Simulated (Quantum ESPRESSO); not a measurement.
## Sr3Cr2O8: which magnetic order is lowest

Does Sr3Cr2O8 prefer parallel or opposed moments?

Main program and level: Quantum ESPRESSO 7.5; PBE with U = 3.5 eV on Cr d (ortho-atomic projectors); plane waves with GBRV 1.5 PBE potentials, no spin-orbit coupling.

## Step 1: The starting structure

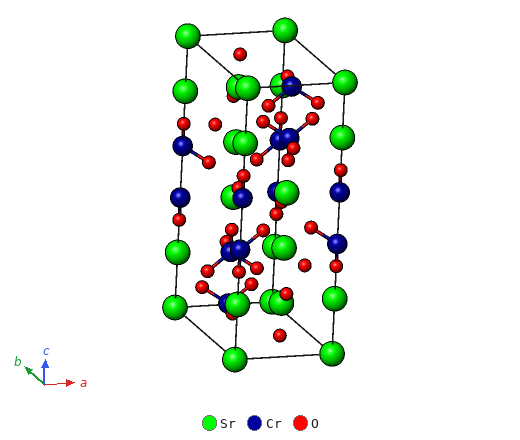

The starting structure, seen from a free direction (strontium green, chromium blue, oxygen red). This picture shows the conventional cell, with its axes. Some periodic images of atoms are drawn too.

As a file:

```cif
data_structure
_symmetry_space_group_name_H-M 'P 1'
_symmetry_Int_Tables_number 1
_cell_length_a 7.4662
_cell_length_b 7.4662
_cell_length_c 7.4662
_cell_angle_alpha 43.737
_cell_angle_beta 43.737
_cell_angle_gamma 43.737
_cell_volume 180.58
loop_
_atom_site_label
_atom_site_type_symbol
_atom_site_fract_x
_atom_site_fract_y
_atom_site_fract_z
_atom_site_occupancy
Sr1 Sr 0.00000 0.00000 0.00000 1
Sr2 Sr 0.20300 0.20300 0.20300 1
Sr3 Sr 0.79700 0.79700 0.79700 1
Cr4 Cr 0.40500 0.40500 0.40500 1
Cr5 Cr 0.59500 0.59500 0.59500 1
O6 O 0.32300 0.32300 0.32300 1
O7 O 0.67700 0.67700 0.67700 1
O8 O 0.73300 0.22500 0.73300 1
O9 O 0.73300 0.73300 0.22500 1
O10 O 0.22500 0.73300 0.73300 1
O11 O 0.26700 0.77500 0.26700 1
O12 O 0.77500 0.26700 0.26700 1
O13 O 0.26700 0.26700 0.77500 1
```

The cell comes from the Crystallography Open Database.

## Step 2: Run 1, typed as ferro ++

The signs are those of the starting moments on the seeded atoms, the atoms that are given a moment.

pw.in

```
&CONTROL
  calculation = 'scf'
  prefix = 'pwscf'
  outdir = './tmp'
  pseudo_dir = './pseudo'
  disk_io = 'nowf'
  tprnfor = .true.
  tstress = .true.
/
&SYSTEM
  ibrav = 0
  celldm(1) = 8
  nat = 13
  ntyp = 3
  ecutwfc = 40
  ecutrho = 280
  nbnd = 72
  occupations = 'smearing'
  smearing = 'fd'
  degauss = 0.00734986
  nspin = 2
  starting_magnetization(1) = 0
  starting_magnetization(2) = 0.2143
  starting_magnetization(3) = 0
/
&ELECTRONS
  conv_thr = 2.6d-08
  electron_maxstep = 150
  mixing_beta = 0.3
/
ATOMIC_SPECIES
Sr     87.6200 sr_pbe_v1.uspp.F.UPF
Cr     51.9961 cr_pbe_v1.5.uspp.F.UPF
O      15.9990 o_pbe_v1.2.uspp.F.UPF
CELL_PARAMETERS alat
   0.6569160440730    0.3792706548767    1.5921722111999
  -0.6569160440730    0.3792706548767    1.5921722111999
   0.0000000000000   -0.7585413097534    1.5921722111999
ATOMIC_POSITIONS crystal
Sr      0.0000000000    0.0000000000    0.0000000000
Sr      0.2030000000    0.2030000000    0.2030000000
Sr      0.7970000000    0.7970000000    0.7970000000
Cr      0.4050000000    0.4050000000    0.4050000000
Cr      0.5950000000    0.5950000000    0.5950000000
O       0.3230000000    0.3230000000    0.3230000000
O       0.6770000000    0.6770000000    0.6770000000
O       0.7330000000    0.2250000000    0.7330000000
O       0.7330000000    0.7330000000    0.2250000000
O       0.2250000000    0.7330000000    0.7330000000
O       0.2670000000    0.7750000000    0.2670000000
O       0.7750000000    0.2670000000    0.2670000000
O       0.2670000000    0.2670000000    0.7750000000
K_POINTS automatic
6 6 6 0 0 0
HUBBARD {ortho-atomic}
U Cr-3d 3.5000
```

The run is started by

```console
$ OMP_NUM_THREADS=1 mpirun -n 4 pw.x -nk 4 -in pw.in > pw.out
```

What it wrote:

```text
Program PWSCF v.7.5 starts

     Message from routine setup:
     using ibrav=0 with symmetry is DISCOURAGED, use correct ibrav instead

     K-points division:     npool     =       4
     Subspace diagonalization in iterative solution of the eigenvalue problem:

     G-vector sticks info
     --------------------
     sticks:   dense  smooth     PW     G-vecs:    dense   smooth      PW
     Sum        3059    1761    523                96337    41637    6797

     Using Slab Decomposition

     bravais-lattice index     =            0
     lattice parameter (alat)  =       8.0000  a.u.
     unit-cell volume          =    1218.6258 (a.u.)^3
     number of atoms/cell      =           13
     number of atomic types    =            3
     number of electrons       =       106.00
     number of Kohn-Sham states=           72
     kinetic-energy cutoff     =      40.0000  Ry
     charge density cutoff     =     280.0000  Ry
     scf convergence threshold =      2.6E-08
     mixing beta               =       0.3000
     number of iterations used =            8  plain     mixing
     Exchange-correlation= SLA  PW   PBE  PBE
                           (   1   4   3   4   0   0   0)
     Hubbard projectors: ortho-atomic
     Hubbard parameters of DFT+U (Dudarev formulation) in eV:
     U(Cr-3d) =  3.5000

     Internal variables: lda_plus_u =T, lda_plus_u_kind = 0

     Internal variables: orbital_resolved =F, hub_pot_fix =F, apply_U = F

     celldm(1)=   8.000000  celldm(2)=   0.000000  celldm(3)=   0.000000
     celldm(4)=   0.000000  celldm(5)=   0.000000  celldm(6)=   0.000000

     crystal axes: (cart. coord. in units of alat)
               a(1) = (   0.656916   0.379271   1.592172 )
               a(2) = (  -0.656916   0.379271   1.592172 )
               a(3) = (   0.000000  -0.758541   1.592172 )

     reciprocal axes: (cart. coord. in units 2 pi/alat)
               b(1) = (  0.761132  0.439440  0.209358 )
               b(2) = ( -0.761132  0.439440  0.209358 )
               b(3) = (  0.000000 -0.878880  0.209358 )

     PseudoPot. # 1 for Sr read from file:
     sr_pbe_v1.uspp.F.UPF
     Pseudo is Ultrasoft + core correction, Zval = 10.0
     Generated by new atomic code, or converted to UPF format
     Using radial grid of  883 points,  6 beta functions with:
                l(1) =   0
                l(2) =   0
                l(3) =   1
                l(4) =   1
                l(5) =   2
                l(6) =   2
     Q(r) pseudized with  6 coefficients,  rinner =    1.400   1.400   1.400
                                                       1.400   1.400

     PseudoPot. # 2 for Cr read from file:
     cr_pbe_v1.5.uspp.F.UPF
     Pseudo is Ultrasoft + core correction, Zval = 14.0
     Generated by new atomic code, or converted to UPF format
     Using radial grid of  857 points,  6 beta functions with:
                l(1) =   0
                l(2) =   0
                l(3) =   1
                l(4) =   1
                l(5) =   2
                l(6) =   2
     Q(r) pseudized with  8 coefficients,  rinner =    0.950   0.950   0.950
                                                       0.950   0.950

     PseudoPot. # 3 for O  read from file:
     o_pbe_v1.2.uspp.F.UPF
     Pseudo is Ultrasoft + core correction, Zval =  6.0
     Generated by new atomic code, or converted to UPF format
     Using radial grid of  737 points,  5 beta functions with:
                l(1) =   0
                l(2) =   0
                l(3) =   1
                l(4) =   1
                l(5) =   2
     Q(r) pseudized with  8 coefficients,  rinner =    0.900   0.900   0.900
                                                       0.900   0.900

     atomic species   valence    mass     pseudopotential
     Sr               10.00    87.62000     Sr( 1.00)
     Cr               14.00    51.99610     Cr( 1.00)
     O                 6.00    15.99900     O ( 1.00)

     Starting magnetic structure
     atomic species   magnetization
     Sr              0.000
     Cr              0.214
     O               0.000

     12 Sym. Ops., with inversion, found

   Cartesian axes

     site n.     atom                  positions (alat units)
         1        Sr     tau(   1) = (   0.0000000   0.0000000   0.0000000  )
         2        Sr     tau(   2) = (  -0.0000000  -0.0000000   0.9696329  )
         3        Sr     tau(   3) = (  -0.0000000  -0.0000000   3.8068838  )
         4        Cr     tau(   4) = (   0.0000000  -0.0000000   1.9344892  )
         5        Cr     tau(   5) = (  -0.0000000   0.0000000   2.8420274  )
         6        O      tau(   6) = (   0.0000000   0.0000000   1.5428149  )
         7        O      tau(   7) = (  -0.0000000  -0.0000000   3.2337018  )
         8        O      tau(   8) = (   0.3337134  -0.1926695   2.6923632  )
         9        O      tau(   9) = (   0.0000000   0.3853390   2.6923632  )
        10        O      tau(  10) = (  -0.3337134  -0.1926695   2.6923632  )
        11        O      tau(  11) = (  -0.3337134   0.1926695   2.0841534  )
        12        O      tau(  12) = (   0.3337134   0.1926695   2.0841534  )
        13        O      tau(  13) = (  -0.0000000  -0.3853390   2.0841534  )

     number of k points=    32  Fermi-Dirac smearing, width (Ry)=  0.0073
                       cart. coord. in units 2pi/alat
        k(    1) = (   0.0000000   0.0000000   0.0000000), wk =   0.0046296
        k(    2) = (   0.0000000  -0.1464800   0.0348929), wk =   0.0277778
        k(    3) = (   0.0000000  -0.2929599   0.0697859), wk =   0.0277778
        k(    4) = (   0.0000000   0.4394399  -0.1046788), wk =   0.0138889
        k(    5) = (  -0.1268554  -0.0732400   0.0697859), wk =   0.0277778
        [... 27 further k-points ...]

     Dense  grid:    96337 G-vectors     FFT dimensions: (  75,  75,  75)

     Smooth grid:    41637 G-vectors     FFT dimensions: (  60,  60,  60)

     Check: negative core charge=   -0.000004
     Generating pointlists ...
     new r_m :   0.2364 (alat units)  1.8915 (a.u.) for type    1
     new r_m :   0.1616 (alat units)  1.2925 (a.u.) for type    2
     new r_m :   0.1616 (alat units)  1.2925 (a.u.) for type    3

     Initial potential from superposition of free atoms

     starting charge     103.8990, renormalised to     106.0000

     negative rho (up, down):  9.890E-02 9.833E-02

     STARTING HUBBARD OCCUPATIONS:

     =================== HUBBARD OCCUPATIONS ===================
     ------------------------ ATOM    4 ------------------------
     Tr[ns(  4)] (up, down, total) =   3.40000  0.00000  3.40000
     Atomic magnetic moment for atom   4 =   3.40000
     [... lines left out ...]
     ------------------------ ATOM    5 ------------------------
     Tr[ns(  5)] (up, down, total) =   3.40000  0.00000  3.40000
     Atomic magnetic moment for atom   5 =   3.40000
     [... lines left out ...]
     Number of occupied Hubbard levels =    6.8000

     Atomic wfc used for Hubbard projectors are orthogonalized

     Starting wfcs are   91 randomized atomic wfcs

     Self-consistent Calculation

     iteration #  1     ecut=    40.00 Ry     beta= 0.30
     Davidson diagonalization with overlap
     ethr =  1.00E-02,  avg # of iterations =  2.4

     =================== HUBBARD OCCUPATIONS ===================
     ------------------------ ATOM    4 ------------------------
     Tr[ns(  4)] (up, down, total) =   2.25400  0.70096  2.95496
     Atomic magnetic moment for atom   4 =   1.55304
     [... lines left out ...]
     ------------------------ ATOM    5 ------------------------
     Tr[ns(  5)] (up, down, total) =   2.25400  0.70096  2.95496
     Atomic magnetic moment for atom   5 =   1.55304
     [... lines left out ...]
     Number of occupied Hubbard levels =    5.9099

     negative rho (up, down):  9.826E-02 9.906E-02

     total energy              =    -819.39410886 Ry
     estimated scf accuracy    <       4.46044792 Ry

     total magnetization       =     2.00 Bohr mag/cell
     absolute magnetization    =     4.08 Bohr mag/cell

     iteration #  2     ecut=    40.00 Ry     beta= 0.30
     Davidson diagonalization with overlap
     ethr =  4.21E-03,  avg # of iterations =  2.0

     negative rho (up, down):  9.758E-02 9.905E-02

     total energy              =    -819.67324472 Ry
     estimated scf accuracy    <       6.02252579 Ry

     total magnetization       =     2.01 Bohr mag/cell
     absolute magnetization    =     4.65 Bohr mag/cell

     iteration #  3     ecut=    40.00 Ry     beta= 0.30
     Davidson diagonalization with overlap
     ethr =  4.21E-03,  avg # of iterations =  1.5

     negative rho (up, down):  9.768E-02 1.002E-01

     total energy              =    -820.41119828 Ry
     estimated scf accuracy    <       0.51505110 Ry

     total magnetization       =     2.00 Bohr mag/cell
     absolute magnetization    =     3.87 Bohr mag/cell

     [... further iterations left out ...]

     iteration # 12     ecut=    40.00 Ry     beta= 0.30
     Davidson diagonalization with overlap
     ethr =  5.53E-09,  avg # of iterations =  2.5

     negative rho (up, down):  9.941E-02 1.034E-01

     total energy              =    -820.48307099 Ry
     estimated scf accuracy    <       0.00000122 Ry

     total magnetization       =     2.00 Bohr mag/cell
     absolute magnetization    =     3.32 Bohr mag/cell

     iteration # 13     ecut=    40.00 Ry     beta= 0.30
     Davidson diagonalization with overlap
     ethr =  1.16E-09,  avg # of iterations =  2.7

     negative rho (up, down):  9.941E-02 1.034E-01

     total energy              =    -820.48307237 Ry
     estimated scf accuracy    <       0.00000017 Ry

     total magnetization       =     2.00 Bohr mag/cell
     absolute magnetization    =     3.31 Bohr mag/cell

     iteration # 14     ecut=    40.00 Ry     beta= 0.30
     Davidson diagonalization with overlap
     ethr =  1.62E-10,  avg # of iterations =  2.4

     negative rho (up, down):  9.941E-02 1.034E-01

     total energy              =    -820.48307253 Ry
     estimated scf accuracy    <       0.00000006 Ry

     total magnetization       =     2.00 Bohr mag/cell
     absolute magnetization    =     3.31 Bohr mag/cell

     iteration # 15     ecut=    40.00 Ry     beta= 0.30
     Davidson diagonalization with overlap
     ethr =  5.52E-11,  avg # of iterations =  2.4

     negative rho (up, down):  9.941E-02 1.034E-01

     Magnetic moment per site  (integrated on atomic sphere of radius R)
     atom   1 (R=0.236)  charge=  6.9428  magn= -0.0008
     atom   2 (R=0.236)  charge=  6.9592  magn=  0.0013
     atom   3 (R=0.236)  charge=  6.9592  magn=  0.0013
     atom   4 (R=0.162)  charge=  9.7677  magn=  0.9875
     atom   5 (R=0.162)  charge=  9.7677  magn=  0.9875
     atom   6 (R=0.162)  charge=  4.5754  magn= -0.0558
     atom   7 (R=0.162)  charge=  4.5754  magn= -0.0558
     atom   8 (R=0.162)  charge=  4.5497  magn= -0.0698
     atom   9 (R=0.162)  charge=  4.5497  magn= -0.0698
     atom  10 (R=0.162)  charge=  4.5497  magn= -0.0698
     atom  11 (R=0.162)  charge=  4.5497  magn= -0.0698
     atom  12 (R=0.162)  charge=  4.5497  magn= -0.0698
     atom  13 (R=0.162)  charge=  4.5497  magn= -0.0698

     End of self-consistent calculation

     =================== HUBBARD OCCUPATIONS ===================
     ------------------------ ATOM    4 ------------------------
     Tr[ns(  4)] (up, down, total) =   2.73188  1.41227  4.14415
     Atomic magnetic moment for atom   4 =   1.31960
     [... lines left out ...]
     ------------------------ ATOM    5 ------------------------
     Tr[ns(  5)] (up, down, total) =   2.73188  1.41227  4.14415
     Atomic magnetic moment for atom   5 =   1.31960
     [... lines left out ...]
     Number of occupied Hubbard levels =    8.2883

     [... lines left out ...]
     the Fermi energy is     8.8053 ev

!    total energy              =    -820.48307266 Ry
     estimated scf accuracy    <          7.7E-09 Ry
     smearing contrib. (-TS)   =      -0.01373927 Ry
     internal energy E=F+TS    =    -820.46933338 Ry

     The total energy is F=E-TS. E is the sum of the following terms:
     one-electron contribution =    -361.04548741 Ry
     hartree contribution      =     231.16645124 Ry
     xc contribution           =    -158.11448054 Ry
     ewald contribution        =    -533.01371763 Ry
     Hubbard energy            =       0.53790097 Ry

     total magnetization       =     2.00 Bohr mag/cell
     absolute magnetization    =     3.31 Bohr mag/cell

     convergence has been achieved in  15 iterations

     negative rho (up, down):  9.941E-02 1.034E-01

     Forces acting on atoms (cartesian axes, Ry/au):

     atom    1 type  1   force =     0.00000000    0.00000000    0.00000000
     atom    2 type  1   force =    -0.00000000   -0.00000000   -0.00221931
     atom    3 type  1   force =     0.00000000    0.00000000    0.00221931
     atom    4 type  2   force =    -0.00000000    0.00000000    0.08857754
     atom    5 type  2   force =     0.00000000   -0.00000000   -0.08857754
     atom    6 type  3   force =    -0.00000000   -0.00000000   -0.04021878
     atom    7 type  3   force =     0.00000000   -0.00000000    0.04021878
     atom    8 type  3   force =    -0.03004672    0.01734748    0.02039359
     atom    9 type  3   force =     0.00000000   -0.03469496    0.02039359
     atom   10 type  3   force =     0.03004672    0.01734748    0.02039359
     atom   11 type  3   force =     0.03004672   -0.01734748   -0.02039359
     atom   12 type  3   force =    -0.03004672   -0.01734748   -0.02039359
     atom   13 type  3   force =    -0.00000000    0.03469496   -0.02039359

     Total force =     0.169277     Total SCF correction =     0.000148

     Computing stress (Cartesian axis) and pressure

     negative rho (up, down):  9.941E-02 1.034E-01
          total   stress  (Ry/bohr**3)                   (kbar)     P=       14.84
  -0.00000276   0.00000000  -0.00000000           -0.41        0.00       -0.00
   0.00000000  -0.00000276  -0.00000000            0.00       -0.41       -0.00
   0.00000000   0.00000000   0.00030826            0.00        0.00       45.35

=------------------------------------------------------------------------------=
   JOB DONE.
=------------------------------------------------------------------------------=
```

Wall time 13 min (4 MPI ranks of Arm Neoverse N1, shared host); peak memory 1.3 GiB; 51 min of CPU time.

Spin moment in the atom's sphere by atom:

```csv
atom,spin moment in the atom's sphere (μB)
Sr1,-0.001
Sr2,0.001
Sr3,0.001
Cr4,0.988
Cr5,0.988
O6,-0.056
O7,-0.056
O8,-0.070
O9,-0.070
O10,-0.070
O11,-0.070
O12,-0.070
O13,-0.070
```

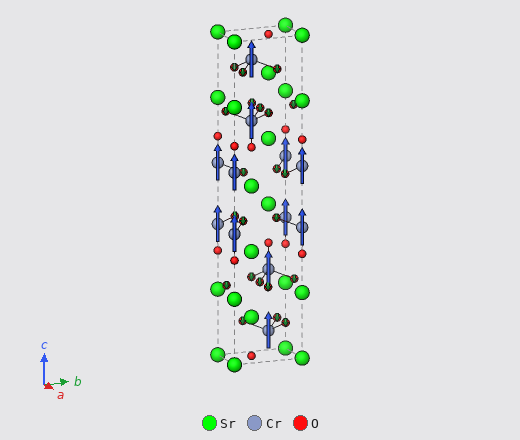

Spin moment in the atom's sphere as arrows, the longest 0.988 μB. Up and down stand for the sign. Arrows give size and sign along the axis of quantisation, drawn up and down the page. Each arrow also spans its atom, so small moments look longer than they are. The two directions have two colours. Some periodic images of atoms are drawn too.

Numbers from this step:

| Item | Value |
| --- | --- |
| smearing term TS | 0.1869 eV |
| pressure | 1.484 GPa |
| magnetization | 2 μB |
| absolute magnetization | 3.31 μB |
| final state | ferromagnetic |

(Continued in part 2 of 3.)

[Logs and program files are shortened in this print: banners, set-up blocks, solver, clock and traceback lines can be left out without a mark of their own.]

[Logs are printed without paths, hosts, clocks, repeated set-up lines and the standing remarks that a program may print on its own settings, such as how far it seeks lower states.]

[Hosts, paths, dates, database ids (printed as entryN), source tags and the programs' standing remarks are cut or masked in the printed files.]

[Where a cell is said to come from a database of computed structures, the database is the Materials Project.]
